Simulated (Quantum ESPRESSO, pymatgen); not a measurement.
# Which functional gets the lattice constants of Cs₂SnI₆ right?

Cs₂SnI₆, cubic, space group Fm3̄m (No. 225), a = 11.628 Å, as measured (doi:10.1021/ic401215x). The cell and the atoms were relaxed at zero pressure with seven functionals in Quantum ESPRESSO.

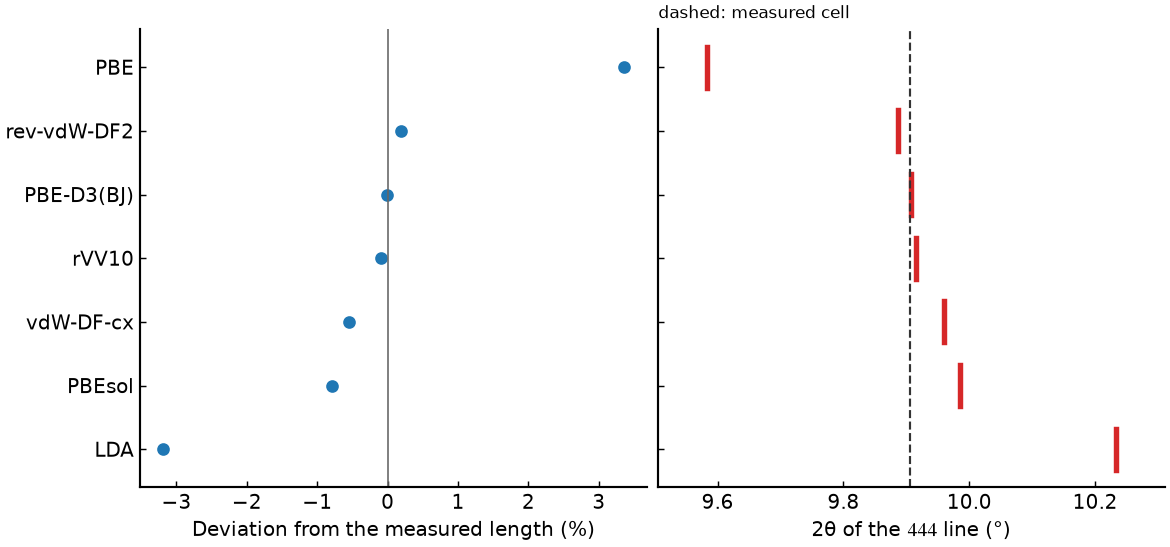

PBE-D3(BJ) comes closest to the measured volume (0.0 %); LDA gives the smallest cell (−9.3 %) and PBE the largest (+10.4 %). LDA, PBEsol and PBE follow in their usual order: LDA binds most strongly, PBE least. The dispersion correction in PBE-D3(BJ) makes the cell's volume 9.5 % smaller than with PBE alone. In a powder pattern that matters: with X-rays of 0.2898 Å the (444) line stands at 9.91° for the measured cell and between 9.58° and 10.23° for the computed ones, a smaller cell giving the larger angle. The computed cells leave out thermal expansion and zero-point motion, which usually make a real cell slightly larger; it was measured at 293 K.

| functional | a (Å) | volume (%) |
| --- | --- | --- |
| measured | 11.628 |  |
| LDA | 11.257 | −9.3 |
| PBEsol | 11.535 | −2.4 |
| vdW-DF-cx | 11.564 | −1.6 |
| rVV10 | 11.617 | −0.3 |
| PBE-D3(BJ) | 11.626 | 0.0 |
| rev-vdW-DF2 | 11.650 | +0.6 |
| PBE | 12.017 | +10.4 |

Wall times of the underlying runs (Cs2SnI6), on shared hosts:

| program | run | level | atoms | k-mesh | cutoff | hardware | wall time |
| --- | --- | --- | --- | --- | --- | --- | --- |
| pymatgen | X-ray powder pattern | – | – | – | – | 4 threads of Arm Neoverse V1 | 2.6 s |
| Quantum ESPRESSO's pw.x | cell relaxation | PBE | 9 | 4×4×4 | 544.2 eV | 4 MPI ranks of Arm Neoverse V1 | 7.4 min |
| Quantum ESPRESSO's pw.x | cell relaxation | PBEsol | 9 | 4×4×4 | 544.2 eV | 4 MPI ranks of Arm Neoverse V1 | 6.1 min |
| Quantum ESPRESSO's pw.x | cell relaxation | LDA | 9 | 4×4×4 | 544.2 eV | 4 MPI ranks of Arm Neoverse V1 | 5.5 min |
| Quantum ESPRESSO's pw.x | cell relaxation | PBE-D3(BJ) | 9 | 4×4×4 | 544.2 eV | 4 MPI ranks of Arm Neoverse V1 | 6.1 min |
| Quantum ESPRESSO's pw.x | cell relaxation | vdW-DF-cx | 9 | 4×4×4 | 544.2 eV | 4 MPI ranks of Arm Neoverse V1 | 9.1 min |
| Quantum ESPRESSO's pw.x | cell relaxation | rVV10 | 9 | 4×4×4 | 544.2 eV | 4 MPI ranks of Arm Neoverse V1 | 9.2 min |
| Quantum ESPRESSO's pw.x | cell relaxation | rev-vdW-DF2 | 9 | 4×4×4 | 544.2 eV | 4 MPI ranks of Arm Neoverse V1 | 9.1 min |

[This study's Quantum ESPRESSO runs used version 7.5.]
